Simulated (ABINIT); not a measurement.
# AlP: electron bands

AlP (space group P6₃mc, No. 186); a = 3.863 Å and c = 6.341 Å. The plot shows bands taken from an LDA calculation by ABINIT (a plane-wave cutoff of 490 eV). Dots are the computed points. Zero is the top of the valence band.

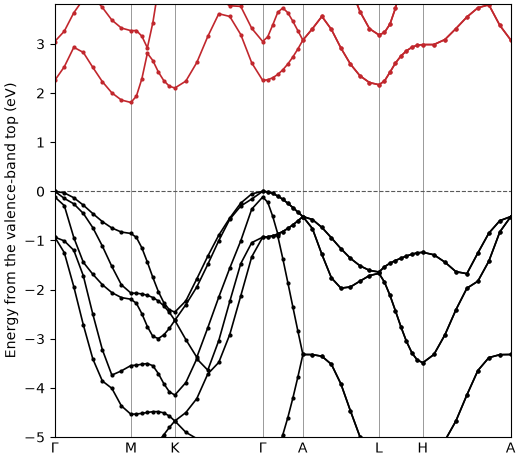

On the lines shown, the highest filled state is at Γ, the lowest empty one at M. The gap between them is 1.81 eV and indirect; the smallest vertical gap is 2.26 eV, at Γ. Gaps from LDA tend to fall short of measured ones, often by a third or more. AlP normally takes another structure (F4̄3m).

Wall times in the study that this comes from, which may hold more runs than are used here (ABINIT, LDA, AlP, 4 atoms, cutoff 18 Ha), all on 4 MPI ranks of Arm Neoverse V2, shared host:

| run | k-mesh | wall time |
| --- | --- | --- |
| SCF | 6×6×4 | 6 s |
| bands | – | 9.1 s |

Each time is that of one step. Some steps read the files of earlier runs, which need not all be listed here.
